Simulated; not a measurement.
**CHAlP (doublet): one geometry, many settings**

Aim: run CHAlP (doublet) at one geometry under a spread of methods and options, and see what each costs and gives.

The runs use an electronic-structure code, Gaussian basis; the settings change from run to run.

27 further runs of the same task are left out: 9 that didn't finish, 18 set aside as unsound or not needed.

## 1. The geometry

The geometry is a PBE0/def2-TZVP stationary point (not a proven minimum) of the parent state, kept for this charge and spin.

4 atoms, charge 0, spin multiplicity 2.

Atoms are counted from 1 here; the program's logs count them from 0.

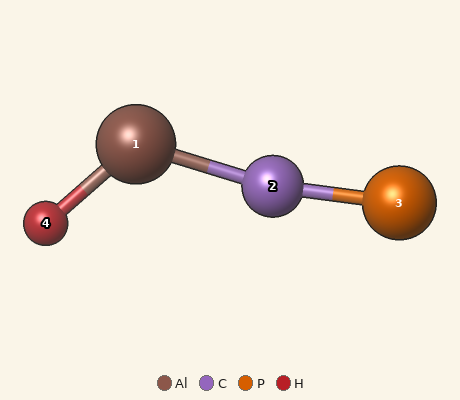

The structure; aluminium brown, carbon purple, phosphorus orange, hydrogen red; atoms are numbered from 1 in the order of the file.

## 2. CCSD/STO-3G

in.yaml reads:

```yaml
crystal:
  periodic: [false, false, false]
  atoms:
    - {symbol: Al, position_ang: [-0.000002, 0.400252, 1.116230]}
    - {symbol: C, position_ang: [0.000017, 0.181182, -0.765378]}
    - {symbol: P, position_ang: [-0.000003, 0.268919, -2.452491]}
    - {symbol: H, position_ang: [-0.000011, -0.850353, 2.101639]}
basis:
  gaussian: {orbitals: STO-3G}
magnetization: {spin_polarized: false, initial_magnetization: 1}
hamiltonian: {xc: {name: B3LYP}}
correlation: {method: ccsd, electrons: all, diis_vectors: 1}
```

Launch:

```
> dft run in.yaml --threads 1 --pin off --events-out ev --progress --plain --max-ram 2393MiB
```

Output, cut to the lines that bear on the results:

```text
Functional definition: B3LYP
  name "B3LYP"
  cite "Stephens, Devlin, Chabalowski & Frisch, J. Phys. Chem. 98, 11623 (1994) doi:10.1021/j100096a001"
  cite "Becke, Phys. Rev. A 38, 3098 (1988) doi:10.1103/PhysRevA.38.3098"
  cite "Lee, Yang & Parr, Phys. Rev. B 37, 785 (1988) doi:10.1103/PhysRevB.37.785"
  cite "Vosko, Wilk & Nusair, Can. J. Phys. 58, 1200 (1980) doi:10.1139/p80-159"
[...]
266 factors; integrals over basis functions are off by at most 5.5e-5 eV
[...]
mean field -16737.09211872 eV, -615.0767905543 hartree, gradient 9.1e-6 eV, S^2 0.750000; 2 other end points of the search recorded, 0 dependent functions left out
[...]
unrestricted determinant -16702.11886651 eV, -613.7915472416 hartree, S^2 2.0579
reference -16699.95142522 eV, -613.7118952431 hartree; 18, 17 occupied and 6, 7 virtual orbitals, 266 factors
second order -6.40380280 eV of doubles, -0.29020922 eV of singles
cycle   1  -5.60061727 eV  change     1.1e0 eV  update   1.4e-1
[...]
cycle  19  -6.36252486 eV  change   -3.2e-6 eV  update   5.5e-6
WARN: the results are in doubt because among natural orbitals full CI differs from the method by -0.131 eV
Total energy: -16706.31395007 eV, -613.9457137189 hartree
In doubt: among natural orbitals full CI differs from the method by -0.131 eV
```

Run time: 1.6 s. Hardware: 1 thread of Arm Neoverse V2, shared host.

From the report: correlation -6.3625 eV; T1 0.018; largest double amplitude 0.16. The orbitals are Kohn-Sham ones, so correlation energy and T1 don't compare with those on Hartree-Fock orbitals. The program marks this result as in doubt; its last lines say why.

## 3. CISD/cc-pVDZ

Changes to in.yaml since step 2:

```diff
@@ -8,5 +8,5 @@
 basis:
-  gaussian: {orbitals: STO-3G}
+  gaussian: {orbitals: cc-pVDZ, fitting: {mean_field: def2-universal-jkfit}}
 magnetization: {spin_polarized: false, initial_magnetization: 1}
-hamiltonian: {xc: {name: B3LYP}}
-correlation: {method: ccsd, electrons: all, diis_vectors: 1}
+correlation: {active_space: {ras: {orbitals: [6, 1, 37], electrons: 13, max_holes: 2, max_particles: 2}, fixed_orbitals: true}}
+scf: {lower_state_search: light}
```

Launched as before.

Output:

```text
Functional definition: HF
  name "HF"
  cite "Fock, Z. Phys. 61, 126 (1930) doi:10.1007/BF01340294"
  parent pbe
  exchange = exact_x
  correlation = 0
349 factors; integrals over basis functions are off by at most 3.9e-1 eV
mean field evaluation 1: about -16896.2888 eV, gradient 2.0e1 eV
mean field evaluation 2: about -16897.2739 eV, gradient 1.7e1 eV
mean field evaluation 4: about -16898.4231 eV, gradient 1.7e0 eV
mean field evaluation 8: about -16898.4562 eV, gradient 1.3e-6 eV
mean field evaluation 16: about -16898.4561 eV, gradient 6.5e-2 eV
mean field evaluation 32: about -16898.0780 eV, gradient 4.5e0 eV
mean field -16898.45618564 eV, -621.0068106373 hartree, gradient 1.3e-6 eV, S^2 0.750000; 4 other end points of the search recorded, 0 dependent functions left out
reference -16898.45618564 eV, -621.0068106373 hartree; 18, 17 occupied and 37, 38 virtual orbitals, 349 factors
state -16906.17019399 eV, -621.2902952153 hartree
Total energy: -16906.17019399 eV, -621.2902952153 hartree
```

Run time: 6 s. Hardware: 1 thread of Arm Neoverse V2, shared host.

From the report: 128,582 determinants.

## 4. BCCD(T) on ROHF/cc-pVDZ

in.yaml reads:

```yaml
crystal:
  periodic: [false, false, false]
  atoms:
    - {symbol: Al, position_ang: [-0.000002, 0.400252, 1.116230]}
    - {symbol: C, position_ang: [0.000017, 0.181182, -0.765378]}
    - {symbol: P, position_ang: [-0.000003, 0.268919, -2.452491]}
    - {symbol: H, position_ang: [-0.000011, -0.850353, 2.101639]}
basis:
  gaussian: {orbitals: cc-pVDZ}
magnetization: {spin_polarized: false, initial_magnetization: 1}
hamiltonian: {pseudopotentials: {relativity: none}}
correlation: {method: bccd_t, electrons: outside_noble_gas}
accuracy: high
```

The command is unchanged.

Output, cut to the lines that bear on the results:

```text
Functional definition: HF
  name "HF"
  cite "Fock, Z. Phys. 61, 126 (1930) doi:10.1007/BF01340294"
  parent pbe
[...]
1138 factors; integrals over basis functions are off by at most 3.2e-9 eV
[...]
mean field -16898.45739267 eV, -621.0068549950 hartree, gradient 2.8e-8 eV, S^2 0.750000; 6 other end points of the search recorded, 0 dependent functions left out
[...]
determinant -16898.45739267 eV, -621.0068549950 hartree, with singles and doubles -16907.21744398 eV, -621.3287809426 hartree
determinant -16896.51519425 eV, -620.9354805195 hartree, with singles and doubles -16905.62104324 eV, -621.2701142974 hartree
determinant -16895.26387852 eV, -620.8894955145 hartree, with singles and doubles -16903.81884430 eV, -621.2038847082 hartree
unrestricted determinant -16899.17938450 eV, -621.0333877053 hartree, S^2 1.7633
11 core orbitals not correlated: weight in the atoms' cores, before any rotation towards them, 1.000 or more for the frozen orbitals, at most 0.000 for the correlated occupied ones
reference -16898.45739267 eV, -621.0068549950 hartree; 7, 6 occupied and 37, 38 virtual orbitals, 1138 factors
second order -8.27784498 eV of doubles, -0.01740279 eV of singles
cycle   1  -8.70855806 eV  change    5.1e-2 eV  update   1.2e-2
[...]
cycle  32  -8.72525635 eV  change  -5.1e-11 eV  update  8.2e-10
perturbative correction -0.57179553 eV, -0.0210130983 hartree
Total energy: -16907.75444455 eV, -621.3485153498 hartree
```

Run time: 17 s. Hardware: 1 thread of Arm Neoverse V2, shared host; peak memory 0.29 GiB.

From the report: correlation -9.2971 eV; largest double amplitude 0.09.

## 5. CCSD on ROHF/6-31G

Changes to in.yaml since step 4:

```diff
@@ -8,6 +8,5 @@
 basis:
-  gaussian: {orbitals: cc-pVDZ}
+  gaussian: {orbitals: 6-31G}
 magnetization: {spin_polarized: false, initial_magnetization: 1}
-hamiltonian: {pseudopotentials: {relativity: none}}
-correlation: {method: bccd_t, electrons: outside_noble_gas}
-accuracy: high
+correlation: {method: ccsd, electrons: all, diis_vectors: 12}
+scf: {lower_state_search: light}
```

Same command.

Output, cut to the lines that bear on the results:

```text
Functional definition: HF
  name "HF"
  cite "Fock, Z. Phys. 61, 126 (1930) doi:10.1007/BF01340294"
  parent pbe
[...]
437 factors; integrals over basis functions are off by at most 1.5e-4 eV
[...]
mean field -16895.98509780 eV, -620.9159998342 hartree, gradient 4.1e-6 eV, S^2 0.750000; 4 other end points of the search recorded, 0 dependent functions left out
[...]
determinant -16895.98509780 eV, -620.9159998342 hartree, with singles and doubles -16901.98064694 eV, -621.1363322011 hartree
determinant -16894.15005915 eV, -620.8485634076 hartree, with singles and doubles -16900.44928722 eV, -621.0800557695 hartree
determinant -16892.75310031 eV, -620.7972261169 hartree, with singles and doubles -16898.26756826 eV, -620.9998790766 hartree
unrestricted determinant -16896.77901593 eV, -620.9451757872 hartree, S^2 1.7853
reference -16895.98509780 eV, -620.9159998342 hartree; 18, 17 occupied and 19, 20 virtual orbitals, 437 factors
second order -5.85307030 eV of doubles, -0.01284901 eV of singles
cycle   1  -5.99493173 eV  change    6.2e-4 eV  update   2.0e-3
[...]
cycle   8  -5.99611249 eV  change    5.8e-6 eV  update   1.7e-5
Total energy: -16901.98121029 eV, -621.1363529039 hartree
```

Wall time 6 s (1 thread of Arm Neoverse V2, shared host).

From the report: correlation -5.9961 eV; T1 0.016; largest double amplitude 0.10.

## 6. HF/cc-pVDZ

in.yaml reads:

```yaml
crystal:
  periodic: [false, false, false]
  atoms:
    - {symbol: Al, position_ang: [-0.000002, 0.400252, 1.116230]}
    - {symbol: C, position_ang: [0.000017, 0.181182, -0.765378]}
    - {symbol: P, position_ang: [-0.000003, 0.268919, -2.452491]}
    - {symbol: H, position_ang: [-0.000011, -0.850353, 2.101639]}
basis:
  gaussian: {orbitals: cc-pVDZ}
magnetization: {spin_polarized: true, initial_magnetization: 1}
hamiltonian: {xc: hf}
scf: {lower_state_search: off}
output: {orbitals: {seedname: orbitals}}
```

Same command.

Output:

```text
Functional definition: HF
  name "HF"
  cite "Fock, Z. Phys. 61, 126 (1930) doi:10.1007/BF01340294"
  parent pbe
  exchange = exact_x
  correlation = 0
these checks for a lower state are left out or cut short: stability, starts, cluster_reference, orbital_swaps, neighbouring_geometries, increment
551 factors; integrals over basis functions are off by at most 1.1e-3 eV
mean field evaluation 1: about -16896.1739 eV, gradient 1.5e1 eV
mean field evaluation 2: about -16896.1789 eV, gradient 1.5e1 eV
mean field evaluation 4: about -16898.2619 eV, gradient 3.6e0 eV
mean field evaluation 8: about -16898.6167 eV, gradient 8.6e-1 eV
mean field evaluation 16: about -16899.1793 eV, gradient 5.3e-4 eV
mean field -16899.17930474 eV, -621.0333847741 hartree, gradient 1.8e-6 eV, S^2 1.763311; 0 other end points of the search recorded, 0 dependent functions left out
reference -16899.17930474 eV, -621.0333847741 hartree; 18, 17 occupied and 37, 38 virtual orbitals, 551 factors
Total energy: -16899.17930474 eV, -621.0333847741 hartree
Checks for a lower state left out: stability, starts, cluster_reference, orbital_swaps, neighbouring_geometries, increment
```

Run time: 0.48 s. Hardware: 1 thread of Arm Neoverse V2, shared host.

From the report: ⟨S²⟩ of the determinant 1.763 (pure doublet: 0.75). The determinant is far from a pure spin state, so its energy mixes those of several spin states (harmless only where they are near-degenerate, as at dissociation).

## 7. MP2 on ROHF/STO-3G

in.yaml reads:

```yaml
crystal:
  periodic: [false, false, false]
  atoms:
    - {symbol: Al, position_ang: [-0.000002, 0.400252, 1.116230]}
    - {symbol: C, position_ang: [0.000017, 0.181182, -0.765378]}
    - {symbol: P, position_ang: [-0.000003, 0.268919, -2.452491]}
    - {symbol: H, position_ang: [-0.000011, -0.850353, 2.101639]}
basis:
  gaussian: {orbitals: STO-3G}
magnetization: {spin_polarized: false, initial_magnetization: 1}
correlation: {method: mp2, electrons: valence}
scf: {lower_state_search: light}
```

Launched as before.

Output, cut to the lines that bear on the results:

```text
Functional definition: HF
  name "HF"
  cite "Fock, Z. Phys. 61, 126 (1930) doi:10.1007/BF01340294"
  parent pbe
[...]
266 factors; integrals over basis functions are off by at most 5.5e-5 eV
[...]
mean field -16700.31855936 eV, -613.7253871742 hartree, gradient 2.9e-6 eV, S^2 0.750000; 1 other end points of the search recorded, 0 dependent functions left out
unrestricted determinant -16702.11886651 eV, -613.7915472416 hartree, S^2 2.0579
11 core orbitals not correlated: weight in the atoms' cores, before any rotation towards them, 0.999 or more for the frozen orbitals, at most 0.000 for the correlated occupied ones
reference -16700.31855936 eV, -613.7253871742 hartree; 7, 6 occupied and 6, 7 virtual orbitals, 266 factors
second order -5.86547316 eV of doubles, -0.01512364 eV of singles
Total energy: -16706.19915617 eV, -613.9414951206 hartree
```

Run time: 0.21 s. Hardware: 1 thread of Arm Neoverse V2, shared host.

## 8. HF/cc-pVDZ

Changes to in.yaml since step 7:

```diff
@@ -8,5 +8,5 @@
 basis:
-  gaussian: {orbitals: STO-3G}
-magnetization: {spin_polarized: false, initial_magnetization: 1}
-correlation: {method: mp2, electrons: valence}
-scf: {lower_state_search: light}
+  gaussian: {orbitals: cc-pVDZ, fitting: {mean_field: def2-universal-jkfit}}
+magnetization: {spin_polarized: true, initial_magnetization: 1}
+hamiltonian: {xc: hf}
+output: {forces: true, orbitals: {seedname: orbitals}}
```

Same command.

Output, cut to the lines that bear on the results:

```text
Functional definition: HF
  name "HF"
  cite "Fock, Z. Phys. 61, 126 (1930) doi:10.1007/BF01340294"
  parent pbe
[...]
349 factors; integrals over basis functions are off by at most 3.9e-1 eV
[...]
mean field -16899.17874206 eV, -621.0333640959 hartree, gradient 2.3e-5 eV, S^2 1.763538; 10 other end points of the search recorded, 0 dependent functions left out
[...]
reference -16899.17874206 eV, -621.0333640959 hartree; 18, 17 occupied and 37, 38 virtual orbitals, 349 factors
Total energy: -16899.17874206 eV, -621.0333640959 hartree
Atom 0 at    -0.000002     0.400252     1.116230 Å, force    -0.000005     0.172251     0.799474 eV/Å
Atom 1 at     0.000017     0.181182    -0.765378 Å, force    -0.000032    -0.098221    -2.928317 eV/Å
Atom 2 at    -0.000003     0.268919    -2.452491 Å, force     0.000034    -0.074468     2.208432 eV/Å
Atom 3 at    -0.000011    -0.850353     2.101639 Å, force     0.000003     0.000438    -0.079589 eV/Å
Dipole moment:    -0.000001     0.097422     0.149344 e Å
```

Wall time 3 s (1 thread of Arm Neoverse V2, shared host).

From the report: ⟨S²⟩ of the determinant 1.764 (pure doublet: 0.75). The determinant is far from a pure spin state, so its energy mixes those of several spin states (harmless only where they are near-degenerate, as at dissociation).

## 9. BCCD on UHF/cc-pVDZ

Changes to in.yaml since step 8:

```diff
@@ -8,5 +8,4 @@
 basis:
-  gaussian: {orbitals: cc-pVDZ, fitting: {mean_field: def2-universal-jkfit}}
+  gaussian: {orbitals: cc-pVDZ}
 magnetization: {spin_polarized: true, initial_magnetization: 1}
-hamiltonian: {xc: hf}
-output: {forces: true, orbitals: {seedname: orbitals}}
+correlation: {method: bccd, electrons: outside_noble_gas}
```

The command is unchanged.

Output, cut to the lines that bear on the results:

```text
Functional definition: HF
  name "HF"
  cite "Fock, Z. Phys. 61, 126 (1930) doi:10.1007/BF01340294"
  parent pbe
[...]
551 factors; integrals over basis functions are off by at most 1.1e-3 eV
[...]
mean field -16899.17930474 eV, -621.0333847741 hartree, gradient 1.8e-6 eV, S^2 1.763311; 25 other end points of the search recorded, 0 dependent functions left out
determinant -16899.17930474 eV, -621.0333847741 hartree, with singles and doubles -16907.15129756 eV, -621.3263501067 hartree
determinant -16899.03368465 eV, -621.0280333344 hartree, with singles and doubles -16907.10375090 eV, -621.3246027990 hartree
determinant -16898.70579987 eV, -621.0159837910 hartree, with singles and doubles -16907.23101556 eV, -621.3292796892 hartree
determinant -16897.37037051 eV, -620.9669076673 hartree, with singles and doubles -16905.57759516 eV, -621.2685176101 hartree
[...]
determinant -16899.17930474 eV, -621.0333847741 hartree, with singles and doubles -16907.18977431 eV, -621.3277641012 hartree
determinant -16899.03368465 eV, -621.0280333344 hartree, with singles and doubles -16907.14019959 eV, -621.3259422638 hartree
determinant -16898.70579987 eV, -621.0159837910 hartree, with singles and doubles -16907.24429394 eV, -621.3297676605 hartree
determinant -16897.06724514 eV, -620.9557680152 hartree, with singles and doubles -16907.11096979 eV, -621.3248680882 hartree
11 core orbitals not correlated: weight in the atoms' cores, before any rotation towards them, 1.000 or more for the frozen orbitals, at most 0.000 for the correlated occupied ones
reference -16898.70579987 eV, -621.0159837910 hartree; 7, 6 occupied and 37, 38 virtual orbitals, 551 factors
second order -7.01312594 eV of doubles, -0.00000000 eV of singles
cycle   1  -8.38257005 eV  change    1.6e-1 eV  update   7.8e-2
[...]
cycle  16  -8.47672000 eV  change   -1.1e-5 eV  update   1.3e-5
Total energy: -16907.18251987 eV, -621.3274975054 hartree
```

It took 25 s on 1 thread of Arm Neoverse V2, shared host.

From the report: ⟨S²⟩ of the determinant 1.340 (pure doublet: 0.75); correlation -8.4767 eV; largest double amplitude 0.09. The determinant is far from a pure spin state, so its energy mixes those of several spin states (harmless only where they are near-degenerate, as at dissociation).

## 10. BCCD(T) on UHF/6-31G*

Changes to in.yaml since step 9:

```diff
@@ -8,4 +8,5 @@
 basis:
-  gaussian: {orbitals: cc-pVDZ}
+  gaussian: {orbitals: "6-31G*"}
 magnetization: {spin_polarized: true, initial_magnetization: 1}
-correlation: {method: bccd, electrons: outside_noble_gas}
+correlation: {method: bccd_t, electrons: outside_noble_gas}
+scf: {lower_state_search: light}
```

Launched as before.

Output, cut to the lines that bear on the results:

```text
Functional definition: HF
  name "HF"
  cite "Fock, Z. Phys. 61, 126 (1930) doi:10.1007/BF01340294"
  parent pbe
[...]
508 factors; integrals over basis functions are off by at most 8.3e-4 eV
[...]
mean field -16898.26307157 eV, -620.9997138262 hartree, gradient 1.5e-6 eV, S^2 1.788738; 24 other end points of the search recorded, 0 dependent functions left out
determinant -16898.26307157 eV, -620.9997138262 hartree, with singles and doubles -16905.75350230 eV, -621.2749820782 hartree
determinant -16898.11484407 eV, -620.9942665659 hartree, with singles and doubles -16905.70531453 eV, -621.2732112104 hartree
determinant -16897.73862613 eV, -620.9804408117 hartree, with singles and doubles -16905.84247203 eV, -621.2782516557 hartree
determinant -16896.45235174 eV, -620.9331710996 hartree, with singles and doubles -16904.19120144 eV, -621.2175685808 hartree
[...]
determinant -16898.11484407 eV, -620.9942665659 hartree, with singles and doubles -16905.74612831 eV, -621.2747110891 hartree
determinant -16897.73862613 eV, -620.9804408117 hartree, with singles and doubles -16905.85652573 eV, -621.2787681195 hartree
determinant -16896.12404383 eV, -620.9211060064 hartree, with singles and doubles -16905.72926835 eV, -621.2740914971 hartree
11 core orbitals not correlated: weight in the atoms' cores, before any rotation towards them, 1.000 or more for the frozen orbitals, at most 0.000 for the correlated occupied ones
reference -16897.73862613 eV, -620.9804408117 hartree; 7, 6 occupied and 37, 38 virtual orbitals, 508 factors
second order -6.64083271 eV of doubles, -0.00000000 eV of singles
cycle   1  -7.94907064 eV  change    1.7e-1 eV  update   7.9e-2
[...]
cycle  16  -8.04403353 eV  change   -5.6e-6 eV  update   1.3e-5
perturbative correction -0.56538854 eV, -0.0207776455 hartree
Total energy: -16906.34804820 eV, -621.2968312372 hartree
```

Run time: 23 s. Hardware: 1 thread of Arm Neoverse V2, shared host.

From the report: ⟨S²⟩ of the determinant 1.335 (pure doublet: 0.75); correlation -8.6094 eV; largest double amplitude 0.09. The determinant is far from a pure spin state, so its energy mixes those of several spin states (harmless only where they are near-degenerate, as at dissociation).

## 11. The runs in one table

 † marks a result that the program doubts.

```csv
level,correlated,functions,energy (eV),time
CCSD/STO-3G (on B3LYP orbitals) †,all,24,-16706.3140,1.6 s
CISD/cc-pVDZ,outside noble gas,55,-16906.1702,6 s
BCCD(T) on ROHF/cc-pVDZ,outside noble gas,55,-16907.7544,17 s
CCSD on ROHF/6-31G,all,37,-16901.9812,6 s
HF/cc-pVDZ,,55,-16899.1793,0.48 s
MP2 on ROHF/STO-3G,valence,24,-16706.1992,0.21 s
HF/cc-pVDZ,,55,-16899.1787,3 s
BCCD on UHF/cc-pVDZ,outside noble gas,55,-16907.1825,25 s
BCCD(T) on UHF/6-31G*,outside noble gas,55,-16906.3480,23 s
```

## 12. Outcome

| quantity | value |
| --- | --- |
| runs | 9 |
| quickest | MP2 on ROHF/STO-3G, 0.21 s |
| slowest | BCCD on UHF/cc-pVDZ, 25 s |

Total energies in different bases, with other cores or another treatment of relativity can't be set against each other. BCCD on UHF/cc-pVDZ took 119 times as long as MP2 on ROHF/STO-3G; the jobs differ in more than the method.
